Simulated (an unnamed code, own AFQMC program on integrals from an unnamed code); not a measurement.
# The rhenium atom (sextet): quantum Monte Carlo beside coupled cluster, def2-TZVPP, part 2 of 2

unnamed code, Gaussian basis, and an in-house AFQMC program on its integrals; all values are calculated; def2-TZVPP, frozen cores. Earlier steps stand in the parts before.

## (9) CCSDT(Q) on UHF

Contents of in.yaml:

```yaml
crystal:
  periodic: [false, false, false]
  atoms:
    - {symbol: Re, position_ang: [0.000000, 0.000000, 0.000000]}
basis:
  gaussian: {orbitals: def2-TZVPP}
magnetization: {spin_polarized: true, initial_magnetization: 5}
correlation: {method: ccsdt_q, electrons: outside_noble_gas}
```

On the command line:

```bash
> dft run in.yaml --threads 1 --pin off --events-out ev --progress --plain --max-ram 24576MiB --backend cuda --devices 0, --max-vram 18GiB
```

The program printed, shortened:

```text
Functional definition: HF
  name "HF"
  cite "Fock, Z. Phys. 61, 126 (1930) doi:10.1007/BF01340294"
  parent pbe
[...]
593 factors; integrals over basis functions are off by at most 5.1e-8 eV
[...]
mean field -2109.82244998 eV, -77.5345449479 hartree, gradient 9.8e-7 eV, S^2 8.798810; 4 other end points of the search recorded, 0 dependent functions left out
determinant -2109.82244998 eV, -77.5345449479 hartree, with singles and doubles -2113.40923694 eV, -77.6663569374 hartree
determinant -2108.01069307 eV, -77.4679641092 hartree, with singles and doubles -2111.65879518 eV, -77.6020293893 hartree
determinant -2108.00653894 eV, -77.4678114478 hartree, with singles and doubles -2111.65678053 eV, -77.6019553520 hartree
4 core orbitals not correlated: weight in the atoms' cores, before any rotation towards them, 1.000 or more for the frozen orbitals, at most 0.000 for the correlated occupied ones
reference -2109.82244998 eV, -77.5345449479 hartree; 6, 1 occupied and 46, 51 virtual orbitals, 593 factors
second order -3.32066331 eV of doubles, -0.00000000 eV of singles
cycle   1  -3.47407849 eV  change   -1.5e-1 eV  update   7.2e-2
[...]
cycle  14  -3.74794431 eV  change   -6.0e-8 eV  update   3.4e-7
perturbative correction -0.00761927 eV, -0.0002800031 hartree
Total energy: -2113.57801357 eV, -77.6725593639 hartree
```

It took 11 s on 1 × NVIDIA H100 80GB HBM3 with 1 thread of AMD EPYC 7R13 (Zen 3), shared host; peak host memory 1.6 GiB.

From the report: ⟨S²⟩ of the determinant 8.799 (pure sextet: 8.75); correlation -3.7556 eV; T1 0.023; largest double amplitude 0.10.

## (10) Phaseless AFQMC, CISD trial on UHF

It reads the integrals that the CCSD(T) run on this determinant wrote.

On the command line:

```bash
> afqmc ham --method phaseless --trial cisd --walkers 4000 --populations 20 --least-time 60 --time-step 0.005 --steps-per-block 50 --equilibration-blocks 28 --max-blocks 4000 --target-error 0.0001 --factor-cut 1e-05 --start spin_pure --seed 7242 --release-times 0.24,0.5,1,1.5 --release-step 0.02 --release-every 3 --taylor-order 6
```

The program printed:

```text
orbitals 52  electrons 6 1  factors 371 of 371
reference energy -77.53454493 Eh
CCSD correlation -0.13181752 Eh in 9 cycles, weight of the determinant in the CISD state 0.9136
energy of the start -77.665735 Eh
 block  time / (1/Eh)  mean weight  energy / Eh
     1     0.250  1.0000  -77.665912
     2     0.500  1.0000  -77.667139
     3     0.750  0.9999  -77.668123
     4     1.000  0.9998  -77.669080
     5     1.250  1.0002  -77.669787
     6     1.500  1.0002  -77.670285
     7     1.750  0.9997  -77.671083
     8     2.000  0.9999  -77.671034
     9     2.250  0.9999  -77.671482
    10     2.500  0.9999  -77.671643
    11     2.750  1.0000  -77.671712
    13     3.250  1.0000  -77.671918
    15     3.750  1.0001  -77.671860
    17     4.250  1.0000  -77.672272
    19     4.750  0.9999  -77.672113
    21     5.250  1.0000  -77.671786
    23     5.750  1.0000  -77.672360
    25     6.250  0.9998  -77.672248
    27     6.750  0.9998  -77.672601
    29     7.250  0.9999  -77.672114
    31     7.750  1.0000  -77.672115
    33     8.250  1.0000  -77.672170
    35     8.750  0.9999  -77.672402
    37     9.250  1.0001  -77.671787
    39     9.750  0.9998  -77.672391
    41    10.250  1.0000  -77.672082
    43    10.750  1.0001  -77.672329
    45    11.250  1.0000  -77.672390
    47    11.750  0.9999  -77.672058
    49    12.250  1.0001  -77.671900
    51    12.750  1.0002  -77.671729
    53    13.250  0.9998  -77.671504
    55    13.750  0.9998  -77.672148
    57    14.250  0.9998  -77.671996
    59    14.750  0.9998  -77.672054
    61    15.250  0.9999  -77.671997
    63    15.750  0.9998  -77.671924
    65    16.250  1.0001  -77.672647
    67    16.750  1.0001  -77.676993
    69    17.250  1.0002  -77.671706
    71    17.750  1.0003  -77.671747
    73    18.250  1.0003  -77.671634
    75    18.750  1.0001  -77.672113
    77    19.250  1.0004  -77.671388
    79    19.750  1.0000  -77.671449
    81    20.250  0.9996  -77.671631
    83    20.750  1.0002  -77.671915
    85    21.250  0.9999  -77.672211
    87    21.750  1.0003  -77.671690
error from the spread of 20 populations
released: time / (1/Eh)  energy / Eh  error  mean overlap
  0.24  -77.672167  0.000063  0.9993
  0.50  -77.672264  0.000115  0.9975
  1.00  -77.672285  0.000057  0.9976
  1.50  -77.672340  0.000064  0.9975
energy -77.672034 +/- 0.000084 Eh
```

Energy -2113.5637 ± 0.0023 eV. Caveats: constraint bias not in the error.

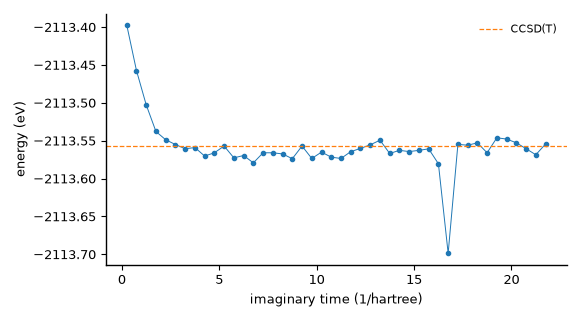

Block energies along the walk.

## (11) Phaseless AFQMC, single-determinant trial on UHF

It reads the integrals that the CCSD(T) run on this determinant wrote.

On the command line:

```bash
> afqmc ham --method phaseless --trial hf --walkers 4000 --populations 20 --least-time 40 --time-step 0.005 --steps-per-block 20 --equilibration-blocks 112 --max-blocks 4000 --target-error 0.00048 --factor-cut 1e-05 --start spin_pure --seed 4784 --taylor-order 6
```

The program printed:

```text
orbitals 52  electrons 6 1  factors 371 of 371
reference energy -77.53454493 Eh
CCSD correlation -0.13181752 Eh in 9 cycles, weight of the determinant in the CISD state 0.9136
energy of the start -77.534886 Eh
 block  time / (1/Eh)  mean weight  energy / Eh
     1     0.100  1.0006  -77.564607
     2     0.200  1.0009  -77.585535
     3     0.300  1.0009  -77.601840
     4     0.400  1.0008  -77.613529
     5     0.500  1.0009  -77.622821
     6     0.600  1.0005  -77.628943
     7     0.700  1.0003  -77.634176
     8     0.800  1.0005  -77.639396
     9     0.900  1.0001  -77.643800
    10     1.000  1.0008  -77.647079
    19     1.900  0.9998  -77.662585
    28     2.800  0.9999  -77.665309
    37     3.700  1.0001  -77.672014
    46     4.600  0.9999  -77.667164
    55     5.500  1.0001  -77.668769
    64     6.400  0.9998  -77.671493
    73     7.300  1.0000  -77.671629
    82     8.200  0.9999  -77.673735
    91     9.100  0.9999  -77.671273
   100    10.000  0.9999  -77.667780
   109    10.900  0.9999  -77.670909
   118    11.800  1.0000  -77.670723
   127    12.700  1.0002  -77.672822
   136    13.600  1.0001  -77.670482
   145    14.500  0.9999  -77.674738
   154    15.400  1.0002  -77.672896
   163    16.300  1.0002  -77.676630
   172    17.200  1.0000  -77.669282
   181    18.100  0.9997  -77.669100
   190    19.000  1.0000  -77.667370
   199    19.900  1.0001  -77.673549
   208    20.800  0.9999  -77.677848
   217    21.700  0.9997  -77.670786
   226    22.600  0.9999  -77.670265
   235    23.500  1.0000  -77.672398
   244    24.400  0.9997  -77.668965
   253    25.300  1.0001  -77.668350
   262    26.200  1.0001  -77.671376
   271    27.100  1.0000  -77.671171
   280    28.000  0.9997  -77.668355
   289    28.900  1.0004  -77.669558
   298    29.800  0.9998  -77.668311
   307    30.700  1.0000  -77.669194
   316    31.600  1.0003  -77.670196
   325    32.500  1.0000  -77.670406
   334    33.400  1.0005  -77.669429
   343    34.300  1.0001  -77.667272
   352    35.200  1.0001  -77.667534
   361    36.100  1.0002  -77.668007
error from the spread of 20 populations
energy -77.670314 +/- 0.000489 Eh
```

Energy -2113.5169 ± 0.0133 eV. Caveats: constraint bias not in the error.

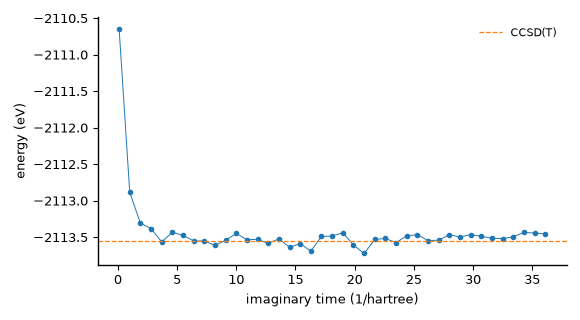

Block energies along the walk.

## (12) Free-projection AFQMC, CISD trial on UHF

It reads the integrals that the CCSD(T) run on this determinant wrote.

On the command line:

```bash
> afqmc ham --method free --trial cisd --walkers 4000 --time-step 0.03 --max-blocks 4000 --target-error 0.00019 --factor-cut 1e-05 --seed 7555 --times 0,0.3,0.6,1.2,1.8,2.4,3.6,4.8,6 --taylor-order 8
```

The program printed:

```text
orbitals 52  electrons 6 1  factors 371 of 371
reference energy -77.53454493 Eh
CCSD correlation -0.13181752 Eh in 9 cycles, weight of the determinant in the CISD state 0.9136
repeat  energy at the last time / Eh  error
    10  -77.672439  0.000092
    20  -77.672484  0.000059
    30  -77.672447  0.000055
time / (1/Eh)  energy / Eh  error  mean overlap
  0.00  -77.666355  0.000010  1.0946
  0.30  -77.669756  0.000017  1.0952
  0.60  -77.670988  0.000023  1.0947
  1.20  -77.671896  0.000027  1.0925
  1.80  -77.672177  0.000030  1.0937
  2.40  -77.672318  0.000038  1.0939
  3.60  -77.672399  0.000048  1.0979
  4.80  -77.672469  0.000051  1.1033
  6.00  -77.672454  0.000053  1.1107
energy -77.672454 +/- 0.000053 Eh
```

Hardware: 1 × NVIDIA H100 80GB HBM3 with 2 threads of AMD EPYC 7R13 (Zen 3), shared host.

Energy -2113.5752 ± 0.0015 eV. Caveats: remainder of the start not in the error.

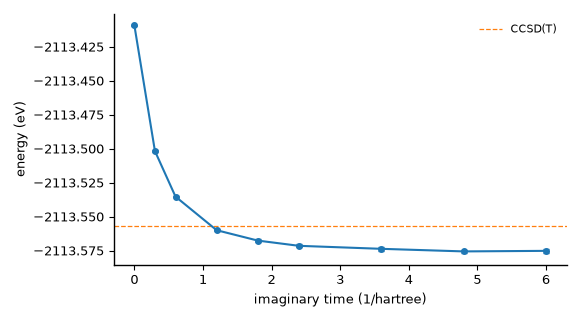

Energy against projection time, with error bars.

## (13) AFQMC on the ladder

On the UHF determinant, counted from CCSDT(Q) (a yardstick, not exact):

```
                                                              level  energy (eV)  from CCSDT(Q) (kcal/mol)  statistical error (kcal/mol)
                                                                 HF   -2109.8224                    +86.61                                    
                                                                MP2   -2113.1431                    +10.03                                    
                                                               CCSD   -2113.4094                     +3.89                                    
                                                            CCSD(T)   -2113.5567                     +0.49                                    
                                                           CCSDT(Q)   -2113.5780                      0.00                                    
              Phaseless AFQMC, CISD trial, step 0.005, 4000 walkers   -2113.5637                     +0.33                          0.05
Phaseless AFQMC, single-determinant trial, step 0.005, 4000 walkers   -2113.5169                     +1.41                          0.31
         Free-projection AFQMC, CISD trial, step 0.03, 4000 walkers   -2113.5752                     +0.07                          0.03
```

The functionals' totals stand on their own zeros and serve differences with other points: PBE -2128.068 eV; r2SCAN -2128.343 eV; PBE0 -2127.022 eV; B3LYP -2128.036 eV; wB97M-V -2124.970 eV; B2PLYP -2121.844 eV.

## (14) What came out

The summary covers parts 1 to 2.

| quantity | value |
| --- | --- |
| CCSD(T) on UHF from CCSDT(Q) | +0.49 kcal/mol |
| Phaseless AFQMC, CISD trial on UHF from CCSDT(Q) | +0.33 ± 0.05 kcal/mol |
| Phaseless AFQMC, single-determinant trial on UHF from CCSDT(Q) | +1.41 ± 0.31 kcal/mol |
| Free-projection AFQMC, CISD trial on UHF from CCSDT(Q) | +0.07 ± 0.03 kcal/mol |

In words: On UHF the phaseless walk with the CISD trial lies +0.33 kcal/mol from CCSDT(Q), 6 times its error bar. A single-determinant trial moves the result by +1.08 kcal/mol. Free projection has no constraint; at the last time it gives +0.07 ± 0.03 kcal/mol, and from a start that isn't spin pure other spins can mix in. Error bars are statistical and leave out the constraint, the time step and what remains of the start. Re carries a core potential, and spin-orbit coupling is left out.
